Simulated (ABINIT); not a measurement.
# CaF2 (Fluorite): G0W0 in ABINIT against the screening cutoff in the self-energy, part 2 of 2

Aim: move the screening cutoff in the self-energy of a G0W0 run on CaF2 (Fluorite) over a wide range.

ABINIT 10.8.3; PBE and many-body steps on it, plane waves. Known limits of the many-body steps: not at the basis limit; coarse k mesh.

So far. Step 2 (Screening, 4×4×4 mesh, 273 bands, screening to 272.1 eV): Local fields lower ε∞ by 8 %. On a Γ-centred mesh this coarse the value itself is usually too large, while a short band sum pulls it down. Step 5 (3.5 Ha): The gap on the mesh goes from 7.33 eV to 10.56 eV, a correction of +3.23 eV.

**6. 5 Ha**

Level of this step: G0W0 on PBE, plane waves, norm-conserving pseudopotentials (ABINIT).

Contents of run.abi:

```
acell 3*1.0 Angstrom
rprim 
  0.000000000000 2.731000000000 2.731000000000
  2.731000000000 0.000000000000 2.731000000000
  2.731000000000 2.731000000000 -0.000000000000
ntypat 2
znucl 20 9
natom 3
typat 1 2 2
xred 
  0.000000000000 0.000000000000 0.000000000000
  0.250000000000 0.250000000000 0.250000000000
  0.750000000000 0.750000000000 0.750000000000
pp_dirpath "pseudos"
pseudos "Ca.upf, F.upf"
ecut 36
ngkpt 4 4 4
nshiftk 1
shiftk 0 0 0
kptopt 1
chksymbreak 0
istwfk *1
occopt 1
irdwfk 1
optdriver 4
nband 273
gwcalctyp 0
ecutsigx 36
symsigma 1
nkptgw 2
kptgw 
  0.5000000000 0.5000000000 0.0000000000
  0.0000000000 0.0000000000 0.0000000000
bdgw 
  10 14
  10 15
ecuteps 5
irdscr 1
ppmodel 1
indata_prefix "in"
outdata_prefix "out"
tmpdata_prefix "tmp"
```

Command:

```
$ OMP_NUM_THREADS=1 mpirun -n 8 abinit run.abi > log
```

Log:

```text
.Version 10.8.3 of ABINIT. v10.8.2 released Aug 2026.

 Symmetries : space group Fm -3 m (#225); Bravais cF (face-center cubic)
[... echo of the input left out ...]
== DATASET  1 ==================================================================
-   mpi_nproc: 8, omp_nthreads: 1 (-1 if OMP is not activated)

--- !DatasetInfo
iteration_state: {dtset: 1, }
dimensions: {natom: 3, nkpt: 8, mband: 273, nsppol: 1, nspinor: 1, nspden: 1, mpw: 2874, }
cutoff_energies: {ecut:  36.0, pawecutdg:  -1.0, }
[...]
Band     E0 <VxcDFT>   SigX SigC(E0)      Z dSigC/dE  Sig(E)    E-E0       E
[...]
14  10.399 -14.763  -7.258  -4.127   0.876  -0.141 -11.802   2.961  13.360
       15  10.399 -14.763  -7.258  -4.127   0.876  -0.141 -11.802   2.961  13.360

== END DATASET(S) ==============================================================
================================================================================

 -outvars: echo values of variables after computation  --------
           etotal      0.0000000000E+00
            nband         273
             nkpt           8
          spgroup         225
 [... the other variables as echoed above ...]

 Calculation completed.
```

The job ended after 5.7 s (8 MPI ranks of Arm Neoverse V2, shared host; peak memory 1.2 GiB; 45 s of CPU time).

This step gave:

* G0W0 gap on the points computed: 10.39 eV
* starting gap on the mesh: 7.332 eV
* k of the valence top: 0.5, 0.5, 0
* k of the conduction bottom: 0, 0, 0
* least direct G0W0 gap on the computed points: 10.71 eV

Against the run before, the gap moves by −0.175 eV.

**7. 7.5 Ha**

run.abi: that of step 6 with these lines changed.

```diff
@@ -36,3 +36,3 @@
   10 15
-ecuteps 5
+ecuteps 7.5
 irdscr 1
```

Log:

```text
.Version 10.8.3 of ABINIT. v10.8.2 released Aug 2026.

 Symmetries : space group Fm -3 m (#225); Bravais cF (face-center cubic)
[... echo of the input left out ...]
== DATASET  1 ==================================================================
-   mpi_nproc: 8, omp_nthreads: 1 (-1 if OMP is not activated)

--- !DatasetInfo
iteration_state: {dtset: 1, }
dimensions: {natom: 3, nkpt: 8, mband: 273, nsppol: 1, nspinor: 1, nspden: 1, mpw: 2874, }
cutoff_energies: {ecut:  36.0, pawecutdg:  -1.0, }
[...]
Band     E0 <VxcDFT>   SigX SigC(E0)      Z dSigC/dE  Sig(E)    E-E0       E
[...]
14  10.399 -14.763  -7.258  -4.187   0.874  -0.144 -11.862   2.901  13.301
       15  10.399 -14.763  -7.258  -4.187   0.874  -0.144 -11.862   2.901  13.301

== END DATASET(S) ==============================================================
================================================================================

 -outvars: echo values of variables after computation  --------
           etotal      0.0000000000E+00
            nband         273
             nkpt           8
          spgroup         225
 [... the other variables as echoed above ...]

 Calculation completed.
```

It took 15 s on 8 MPI ranks; peak memory 2 GiB.

This step gave:

```
G0W0 gap on the points computed              : 10.41 eV
starting gap on the mesh                     : 7.332 eV
k of the valence top                         : 0.5, 0.5, 0
k of the conduction bottom                   : 0, 0, 0
least direct G0W0 gap on the computed points : 10.73 eV
```

Against the run before, the gap moves by +0.022 eV.

**8. 10 Ha**

run.abi: that of step 7 with these lines changed.

```diff
@@ -36,3 +36,3 @@
   10 15
-ecuteps 7.5
+ecuteps 10
 irdscr 1
```

Log:

```text
.Version 10.8.3 of ABINIT. v10.8.2 released Aug 2026.

 Symmetries : space group Fm -3 m (#225); Bravais cF (face-center cubic)
[... echo of the input left out ...]
== DATASET  1 ==================================================================
-   mpi_nproc: 8, omp_nthreads: 1 (-1 if OMP is not activated)

--- !DatasetInfo
iteration_state: {dtset: 1, }
dimensions: {natom: 3, nkpt: 8, mband: 273, nsppol: 1, nspinor: 1, nspden: 1, mpw: 2874, }
cutoff_energies: {ecut:  36.0, pawecutdg:  -1.0, }
[...]
Band     E0 <VxcDFT>   SigX SigC(E0)      Z dSigC/dE  Sig(E)    E-E0       E
[...]
14  10.399 -14.763  -7.258  -4.204   0.874  -0.145 -11.879   2.884  13.284
       15  10.399 -14.763  -7.258  -4.204   0.874  -0.145 -11.879   2.884  13.284

== END DATASET(S) ==============================================================
================================================================================

 -outvars: echo values of variables after computation  --------
           etotal      0.0000000000E+00
            nband         273
             nkpt           8
          spgroup         225
 [... the other variables as echoed above ...]

 Calculation completed.
```

Run time: 28 s. Hardware: 8 MPI ranks; peak memory 2.4 GiB; 3.7 min of CPU time.

This step gave:

| Property | Result |
| --- | --- |
| G0W0 gap on the points computed | 10.41 eV |
| starting gap on the mesh | 7.332 eV |
| k of the valence top | 0.5, 0.5, 0 |
| k of the conduction bottom | 0, 0, 0 |
| least direct G0W0 gap on the computed points | 10.73 eV |

Against the run before, the gap moves by +0.002 eV.

**9. The runs together**

Times are wall times on 8 MPI ranks of Arm Neoverse V2, shared host, good to a factor of about two. A run's time includes the screening step that it read.

```
   run   mesh  bands  screening cutoff (eV)  DFT gap (eV)  gap on the mesh (eV)  direct (eV)  ε∞ used  time
  1 Ha  4×4×4    273                   27.2         7.332                11.747       12.027     2.18  56 s
  2 Ha  4×4×4    273                   54.4         7.332                11.209       11.529     2.18  56 s
3.5 Ha  4×4×4    273                   95.2         7.332                10.562       10.868     2.18  56 s
  5 Ha  4×4×4    273                  136.1         7.332                10.387       10.706     2.18  58 s
7.5 Ha  4×4×4    273                  204.1         7.332                10.409       10.728     2.18  67 s
 10 Ha  4×4×4    273                  272.1         7.332                10.411       10.730     2.18  81 s
```

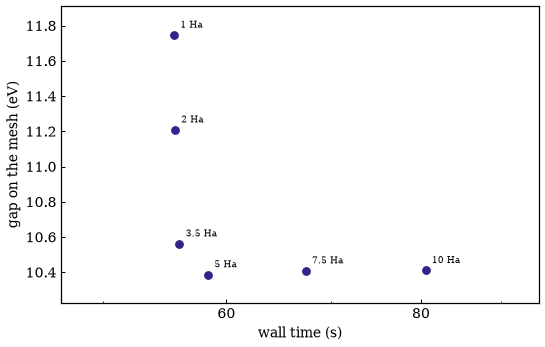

Result against wall time.

**10. What came out**

| Property | Result |
| --- | --- |
| 1 Ha | 11.747 eV |
| 2 Ha | 11.209 eV |
| 3.5 Ha | 10.562 eV |
| 5 Ha | 10.387 eV |
| 7.5 Ha | 10.409 eV |
| 10 Ha | 10.411 eV |
| known limits | not at the basis limit; coarse k mesh |

**Reading.** The setting moved: screening cutoff in the self-energy. From 1 Ha to 10 Ha the gap moves by −1.34 eV, not steadily: it passes through 10.39 eV. It holds to 0.03 eV from 5 Ha on. Bands and screening cutoff are coupled, so a series along one setting does not show full convergence. Bands and cutoff are finite, so the gap is not at the basis limit. The miss can reach some tenths of an eV and take either sign; the mesh is an error of its own. In the G0W0 runs levels were corrected at 2 k points alone, so a gap called «on the mesh» is the least over those, and an edge elsewhere would be missed. The 4×4×4 mesh is coarse for this cell, which bears on the long-range parts of exchange and screening.

[Paths, hosts, dates, memory and timing lines, banners, echoed tables and standing remarks are left out of the program output.]

[Logs are printed without paths, hosts, clocks, repeated set-up lines and the standing remarks that a program may print on its own settings, such as how far it seeks lower states.]

[Runs of the session that timed out or met a known fault of the program may be left out.]

[Hosts, paths, dates, database ids (printed as entryN), source tags and the programs' standing remarks are cut or masked in the printed files.]

[G0W0 gaps are taken among the corrected bands and points alone; a level outside them can change the order at an edge.]

[Where the unnamed code stands beside ABINIT at settings called matched, ABINIT's density can come from a denser mesh and the files from another edition; pairs whose starting gaps differed by over 0.03 eV were left out, so agreement reads better than it is.]
